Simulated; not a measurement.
# GaH₂+ (triplet): one geometry, many settings at angle H2–Ga1–H3 = 89.2°

What do other methods and options give for GaH₂+ (triplet) at this geometry, and how long do they take?

The runs use an electronic-structure code, Gaussian basis; the settings change from run to run.

9 further runs of the same task are left out: 6 that didn't finish, 3 set aside as unsound or not needed.

### Step 1. The system

The geometry derives from a PBE0/def2-TZVP stationary point (not a proven minimum). One angle is set to the value named; bond lengths are kept. No spin-orbit coupling is included. The filled d shell of Ga may be among the frozen orbitals whatever the setting's name suggests; the logs give the count.

3 atoms, charge 1, spin multiplicity 3.

Atoms are counted from 1 here; the program's logs count them from 0.

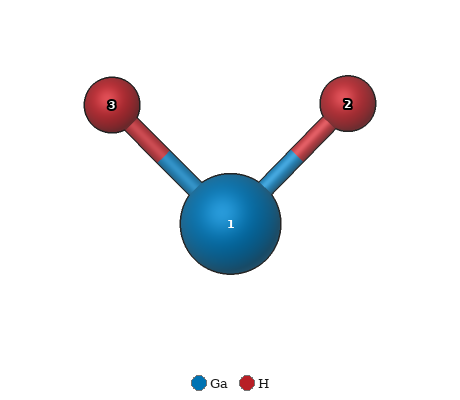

The structure; gallium blue, hydrogen red; atoms are numbered from 1 in the order of the file.

### Step 2. CCSD/x2c-TZVPPall

The input, in.yaml:

```yaml
crystal:
  periodic: [false, false, false]
  atoms:
    - {symbol: Ga, position_ang: [0.000000, 0.000000, -0.035377]}
    - {symbol: H, position_ang: [0.000000, 1.241516, 1.223596]}
    - {symbol: H, position_ang: [0.000000, -1.241516, 1.223596]}
basis:
  gaussian: {orbitals: x2c-TZVPPall}
total_charge: 1
magnetization: {spin_polarized: true, initial_magnetization: 2}
hamiltonian: {xc: {name: PBE}}
correlation: {method: ccsd, electrons: outside_noble_gas}
scf: {lower_state_search: off}
```

Run with:

```bash
dft run in.yaml --threads 1 --pin off --events-out ev --progress --plain --max-ram 2393MiB
```

Standard output:

```text
Functional definition: PBE
  name "PBE"
  cite "Perdew, Burke & Ernzerhof, Phys. Rev. Lett. 77, 3865 (1996) doi:10.1103/PhysRevLett.77.3865"
  parent pbe
  parameter kappa = 0.804
  parameter beta = 0.06672455060314922
  exchange = pbe_x(kappa = kappa, mu = beta*pi^2/3)
  correlation = pbe_c(beta = beta)
these checks for a lower state are left out or cut short: stability, starts, cluster_reference, orbital_swaps, neighbouring_geometries, increment
471 factors; integrals over basis functions are off by at most 7.0e-4 eV
mean field evaluation 1: about -52908.1202 eV, gradient 1.4e1 eV
mean field evaluation 2: about -52908.1158 eV, gradient 1.4e1 eV
mean field evaluation 4: about -52908.8068 eV, gradient 2.4e0 eV
mean field evaluation 8: about -52908.8250 eV, gradient 2.7e-2 eV
mean field evaluation 16: about -52908.8250 eV, gradient 1.7e-6 eV
mean field -52908.82497719 eV, -1944.3634550220 hartree, gradient 6.2e-7 eV, S^2 2.010116; 0 other end points of the search recorded, 0 dependent functions left out
14 core orbitals not correlated: weight in the atoms' cores, before any rotation towards them, 0.997 or more for the frozen orbitals, at most 0.001 for the correlated occupied ones
reference -52870.27597107 eV, -1942.9468051768 hartree; 3, 1 occupied and 59, 61 virtual orbitals, 471 factors
second order -1.18584390 eV of doubles, -0.19520251 eV of singles
cycle   1  -1.60386619 eV  change   -2.2e-1 eV  update   4.7e-2
cycle   2  -1.73177480 eV  change   -1.3e-1 eV  update   2.2e-2
cycle   3  -1.74159083 eV  change   -9.8e-3 eV  update   7.8e-3
cycle   4  -1.74594983 eV  change   -4.4e-3 eV  update   3.0e-3
cycle   5  -1.74610931 eV  change   -1.6e-4 eV  update   1.1e-3
cycle   6  -1.74608413 eV  change    2.5e-5 eV  update   3.4e-4
cycle   7  -1.74614285 eV  change   -5.9e-5 eV  update   1.0e-4
cycle   8  -1.74612005 eV  change    2.3e-5 eV  update   3.0e-5
cycle   9  -1.74611424 eV  change    5.8e-6 eV  update   7.5e-6
cycle  10  -1.74611600 eV  change   -1.8e-6 eV  update   1.8e-6
Total energy: -52872.02208708 eV, -1943.0109737563 hartree
Relativity: scalar
Checks for a lower state left out: stability, starts, cluster_reference, orbital_swaps, neighbouring_geometries, increment
```

Run time: 6 s. Hardware: 1 thread of Intel Xeon at 2.50GHz, shared host.

From the report: ⟨S²⟩ of the determinant 2.010 (pure triplet: 2.00); correlation -1.7461 eV; T1 0.030; largest double amplitude 0.10. The orbitals are Kohn-Sham ones, so correlation energy and T1 don't compare with those on Hartree-Fock orbitals.

### Step 3. BCCD on UHF/6-31G

The input, in.yaml:

```yaml
crystal:
  periodic: [false, false, false]
  atoms:
    - {symbol: Ga, position_ang: [0.000000, 0.000000, -0.035377]}
    - {symbol: H, position_ang: [0.000000, 1.241516, 1.223596]}
    - {symbol: H, position_ang: [0.000000, -1.241516, 1.223596]}
basis:
  gaussian: {orbitals: 6-31G}
total_charge: 1
magnetization: {spin_polarized: true, initial_magnetization: 2}
correlation: {method: bccd, electrons: all, diis_vectors: 4}
```

Same command.

Standard output:

```text
Functional definition: HF
  name "HF"
  cite "Fock, Z. Phys. 61, 126 (1930) doi:10.1007/BF01340294"
  parent pbe
  exchange = exact_x
  correlation = 0
318 factors; integrals over basis functions are off by at most 3.6e-4 eV
mean field evaluation 1: about -52345.6693 eV, gradient 5.6e0 eV
mean field evaluation 2: about -52345.6785 eV, gradient 5.6e0 eV
mean field evaluation 4: about -52346.2069 eV, gradient 1.2e0 eV
mean field evaluation 8: about -52346.2205 eV, gradient 1.4e-3 eV
mean field evaluation 16: about -52346.2096 eV, gradient 2.7e-1 eV
mean field -52346.22049358 eV, -1923.6881215963 hartree, gradient 5.6e-7 eV, S^2 2.064292; 0 other end points of the search recorded, 0 dependent functions left out
reference -52346.22049358 eV, -1923.6881215963 hartree; 17, 15 occupied and 16, 18 virtual orbitals, 318 factors
second order -6.45381158 eV of doubles, -0.00000000 eV of singles
cycle   1  -5.78834193 eV  change    6.7e-1 eV  update   6.8e-2
cycle   2  -6.12396000 eV  change   -3.4e-1 eV  update   3.5e-2
cycle   3  -6.19831701 eV  change   -7.4e-2 eV  update   2.0e-2
cycle   4  -6.17852461 eV  change    2.0e-2 eV  update   6.3e-3
cycle   5  -6.18764367 eV  change   -9.1e-3 eV  update   2.8e-3
cycle   6  -6.18606950 eV  change    1.6e-3 eV  update   1.1e-3
cycle   7  -6.18815385 eV  change   -2.1e-3 eV  update   5.5e-4
cycle   8  -6.18811057 eV  change    4.3e-5 eV  update   2.0e-4
cycle   9  -6.18795777 eV  change    1.5e-4 eV  update   7.4e-5
cycle  10  -6.18806162 eV  change   -1.0e-4 eV  update   2.2e-5
cycle  11  -6.18804857 eV  change    1.3e-5 eV  update   6.8e-6
Total energy: -52352.40854215 eV, -1923.9155281868 hartree
```

It took 6 s on 1 thread of Intel Xeon at 2.50GHz, shared host.

From the report: ⟨S²⟩ of the determinant 2.064 (pure triplet: 2.00); correlation -6.1880 eV; largest double amplitude 0.11.

### Step 4. CCSDT/def2-mTZVP

The input, in.yaml:

```yaml
crystal:
  periodic: [false, false, false]
  atoms:
    - {symbol: Ga, position_ang: [0.000000, 0.000000, -0.035377]}
    - {symbol: H, position_ang: [0.000000, 1.241516, 1.223596]}
    - {symbol: H, position_ang: [0.000000, -1.241516, 1.223596]}
basis:
  gaussian: {orbitals: def2-mTZVP, point_charges: [{charge: -0.50, position_ang: [3.889, 0.563, -0.528]}]}
total_charge: 1
magnetization: {spin_polarized: false, initial_magnetization: 2}
hamiltonian: {xc: {name: PBE0}}
correlation: {method: ccsdt, electrons: outside_noble_gas}
```

Same command.

Standard output:

```text
Functional definition: PBE0
  name "PBE0"
  cite "Adamo & Barone, J. Chem. Phys. 110, 6158 (1999) doi:10.1063/1.478522"
  cite "Perdew, Burke & Ernzerhof, Phys. Rev. Lett. 77, 3865 (1996) doi:10.1103/PhysRevLett.77.3865"
  parent pbe
  parameter a = 0.25
  parameter kappa = 0.804
  parameter beta = 0.06672455060314922
  exchange = (1 - a)*pbe_x(kappa = kappa, mu = beta*pi^2/3) + a*exact_x
  correlation = pbe_c(beta = beta)
649 factors; integrals over basis functions are off by at most 1.4e-7 eV
mean field evaluation 1: about -52393.1147 eV, gradient 9.1e0 eV
mean field evaluation 2: about -52393.1135 eV, gradient 9.0e0 eV
mean field evaluation 4: about -52393.3663 eV, gradient 1.6e0 eV
mean field evaluation 8: about -52393.3698 eV, gradient 2.2e-2 eV
mean field evaluation 16: about -52393.3698 eV, gradient 4.8e-6 eV
mean field -52393.36979133 eV, -1925.4208263300 hartree, gradient 1.7e-7 eV, S^2 2.000000; 0 other end points of the search recorded, 0 dependent functions left out
14 core orbitals not correlated: weight in the atoms' cores, before any rotation towards them, 0.998 or more for the frozen orbitals, at most 0.001 for the correlated occupied ones
reference -52356.29144701 eV, -1924.0582223086 hartree; 3, 1 occupied and 25, 27 virtual orbitals, 649 factors
second order -0.98480850 eV of doubles, -0.29123428 eV of singles
cycle   1  -1.54434628 eV  change   -2.6e-1 eV  update   5.3e-2
cycle   2  -1.70089580 eV  change   -1.6e-1 eV  update   2.4e-2
cycle   3  -1.71087974 eV  change   -1.0e-2 eV  update   7.0e-3
cycle   4  -1.71694497 eV  change   -6.1e-3 eV  update   2.2e-3
cycle   5  -1.71633412 eV  change    6.1e-4 eV  update   8.8e-4
cycle   6  -1.71626375 eV  change    7.0e-5 eV  update   3.0e-4
cycle   7  -1.71645830 eV  change   -1.9e-4 eV  update   9.8e-5
cycle   8  -1.71640504 eV  change    5.3e-5 eV  update   3.2e-5
cycle   9  -1.71639384 eV  change    1.1e-5 eV  update   1.1e-5
cycle  10  -1.71640073 eV  change   -6.9e-6 eV  update   3.6e-6
cycle  11  -1.71640032 eV  change    4.0e-7 eV  update   1.8e-6
cycle  12  -1.71639949 eV  change    8.4e-7 eV  update   9.5e-7
cycle  13  -1.71639932 eV  change    1.6e-7 eV  update   3.6e-7
Total energy: -52358.00784633 eV, -1924.1212988203 hartree
```

It took 10 s on 1 thread of Intel Xeon at 2.50GHz, shared host.

From the report: correlation -1.7164 eV; T1 0.042; largest double amplitude 0.11. The orbitals are Kohn-Sham ones, so correlation energy and T1 don't compare with those on Hartree-Fock orbitals.

### Step 5. BCCD on ROHF/def2-SVPD

The input, in.yaml:

```yaml
crystal:
  periodic: [false, false, false]
  atoms:
    - {symbol: Ga, position_ang: [0.000000, 0.000000, -0.035377]}
    - {symbol: H, position_ang: [0.000000, 1.241516, 1.223596]}
    - {symbol: H, position_ang: [0.000000, -1.241516, 1.223596]}
basis:
  gaussian: {orbitals: def2-SVPD}
total_charge: 1
magnetization: {spin_polarized: false, initial_magnetization: 2}
hamiltonian: {pseudopotentials: {relativity: scalar}}
correlation: {method: bccd, electrons: outside_noble_gas}
output: {forces: true}
```

The command is unchanged.

Standard output:

```text
Functional definition: HF
  name "HF"
  cite "Fock, Z. Phys. 61, 126 (1930) doi:10.1007/BF01340294"
  parent pbe
  exchange = exact_x
  correlation = 0
524 factors; integrals over basis functions are off by at most 1.1e-3 eV
mean field evaluation 1: about -52757.4342 eV, gradient 5.4e0 eV
mean field evaluation 2: about -52757.4349 eV, gradient 5.4e0 eV
mean field evaluation 4: about -52757.7341 eV, gradient 7.1e-1 eV
mean field evaluation 8: about -52757.7380 eV, gradient 1.1e-1 eV
mean field evaluation 16: about -52757.7197 eV, gradient 1.7e0 eV
mean field evaluation 32: about -52757.6589 eV, gradient 8.0e-1 eV
mean field -52757.73866511 eV, -1938.8111354631 hartree, gradient 2.6e-6 eV, S^2 2.000000; 2 other end points of the search recorded, 0 dependent functions left out
14 core orbitals not correlated: weight in the atoms' cores, before any rotation towards them, 0.998 or more for the frozen orbitals, at most 0.001 for the correlated occupied ones
reference -52757.73866511 eV, -1938.8111354631 hartree; 3, 1 occupied and 37, 39 virtual orbitals, 524 factors
second order -1.10124502 eV of doubles, -0.22625020 eV of singles
cycle   1  -1.62354582 eV  change   -2.9e-1 eV  update   5.3e-2
cycle   2  -1.73823951 eV  change   -1.1e-1 eV  update   2.2e-2
cycle   3  -1.75057620 eV  change   -1.2e-2 eV  update   7.3e-3
cycle   4  -1.75553360 eV  change   -5.0e-3 eV  update   3.0e-3
cycle   5  -1.75565132 eV  change   -1.2e-4 eV  update   1.1e-3
cycle   6  -1.75555142 eV  change    1.0e-4 eV  update   3.8e-4
cycle   7  -1.75544870 eV  change    1.0e-4 eV  update   1.3e-4
cycle   8  -1.75536779 eV  change    8.1e-5 eV  update   2.9e-5
cycle   9  -1.75538227 eV  change   -1.4e-5 eV  update   9.2e-6
cycle  10  -1.75537999 eV  change    2.3e-6 eV  update   2.7e-6
cycle  11  -1.75538098 eV  change   -9.9e-7 eV  update   9.9e-7
cycle  12  -1.75538129 eV  change   -3.1e-7 eV  update   3.6e-7
the calculation of the forces begins
Total energy: -52759.49404640 eV, -1938.8756445356 hartree
Relativity: scalar
Atom 0 at     0.000000     0.000000    -0.035377 Å, force    -0.000000    -0.000000    -0.726983 eV/Å
Atom 1 at     0.000000     1.241516     1.223596 Å, force     0.000000    -0.097627     0.363491 eV/Å
Atom 2 at     0.000000    -1.241516     1.223596 Å, force     0.000000     0.097627     0.363491 eV/Å
Dipole moment:    -0.000000     0.000000     0.199565 e Å
```

It took 14 s on 1 thread of Intel Xeon at 2.50GHz, shared host.

From the report: correlation -1.7554 eV; largest double amplitude 0.10.

### Step 6. CCSD on ROHF/cc-pVTZ

The input, in.yaml:

```yaml
crystal:
  periodic: [false, false, false]
  atoms:
    - {symbol: Ga, position_ang: [0.000000, 0.000000, -0.035377]}
    - {symbol: H, position_ang: [0.000000, 1.241516, 1.223596]}
    - {symbol: H, position_ang: [0.000000, -1.241516, 1.223596]}
basis:
  gaussian: {orbitals: cc-pVTZ}
total_charge: 1
magnetization: {spin_polarized: false, initial_magnetization: 2}
correlation: {method: ccsd, electrons: outside_noble_gas}
accuracy: high
```

Launched as before.

Standard output:

```text
Functional definition: HF
  name "HF"
  cite "Fock, Z. Phys. 61, 126 (1930) doi:10.1007/BF01340294"
  parent pbe
  exchange = exact_x
  correlation = 0
1077 factors; integrals over basis functions are off by at most 4.0e-9 eV
mean field evaluation 1: about -52355.6133 eV, gradient 5.5e0 eV
mean field evaluation 2: about -52355.6171 eV, gradient 5.5e0 eV
mean field evaluation 4: about -52355.9401 eV, gradient 3.5e-1 eV
mean field evaluation 8: about -52355.9413 eV, gradient 2.2e-3 eV
mean field evaluation 16: about -52355.9397 eV, gradient 3.5e-1 eV
mean field -52355.94127801 eV, -1924.0453538352 hartree, gradient 6.6e-8 eV, S^2 2.000000; 2 other end points of the search recorded, 0 dependent functions left out
mean field evaluation 32: about -52356.2260 eV, gradient 2.8e0 eV
14 core orbitals not correlated: weight in the atoms' cores, before any rotation towards them, 0.999 or more for the frozen orbitals, at most 0.001 for the correlated occupied ones
reference -52355.94127801 eV, -1924.0453538352 hartree; 3, 1 occupied and 54, 56 virtual orbitals, 1077 factors
second order -1.23958823 eV of doubles, -0.22923743 eV of singles
cycle   1  -1.72368900 eV  change   -2.5e-1 eV  update   5.2e-2
cycle   2  -1.86414809 eV  change   -1.4e-1 eV  update   2.3e-2
cycle   3  -1.86995413 eV  change   -5.8e-3 eV  update   7.2e-3
cycle   4  -1.87516988 eV  change   -5.2e-3 eV  update   3.2e-3
cycle   5  -1.87521280 eV  change   -4.3e-5 eV  update   1.0e-3
cycle   6  -1.87518470 eV  change    2.8e-5 eV  update   3.1e-4
cycle   7  -1.87525666 eV  change   -7.2e-5 eV  update   1.1e-4
cycle   8  -1.87522696 eV  change    3.0e-5 eV  update   3.0e-5
cycle   9  -1.87522155 eV  change    5.4e-6 eV  update   8.3e-6
cycle  10  -1.87522304 eV  change   -1.5e-6 eV  update   2.4e-6
cycle  11  -1.87522286 eV  change    1.8e-7 eV  update   7.0e-7
cycle  12  -1.87522277 eV  change    9.8e-8 eV  update   2.4e-7
cycle  13  -1.87522271 eV  change    5.7e-8 eV  update   9.1e-8
cycle  14  -1.87522273 eV  change   -2.6e-8 eV  update   4.2e-8
cycle  15  -1.87522272 eV  change    1.2e-8 eV  update   2.1e-8
cycle  16  -1.87522273 eV  change   -5.5e-9 eV  update   1.4e-8
cycle  17  -1.87522293 eV  change   -2.0e-7 eV  update   9.8e-8
cycle  18  -1.87522302 eV  change   -9.0e-8 eV  update   4.3e-8
cycle  19  -1.87522304 eV  change   -2.9e-8 eV  update   1.6e-8
cycle  20  -1.87522305 eV  change   -4.2e-9 eV  update   6.4e-9
cycle  21  -1.87522305 eV  change   -2.4e-9 eV  update   2.7e-9
cycle  22  -1.87522305 eV  change  -4.1e-10 eV  update  8.2e-10
cycle  23  -1.87522305 eV  change  -7.8e-11 eV  update  2.8e-10
Total energy: -52357.81650106 eV, -1924.1142670112 hartree
```

Wall time 17 s (1 thread of Intel Xeon at 2.50GHz, shared host); peak memory 0.32 GiB.

From the report: correlation -1.8752 eV; T1 0.041; largest double amplitude 0.10.

[end of part 1 of 2]
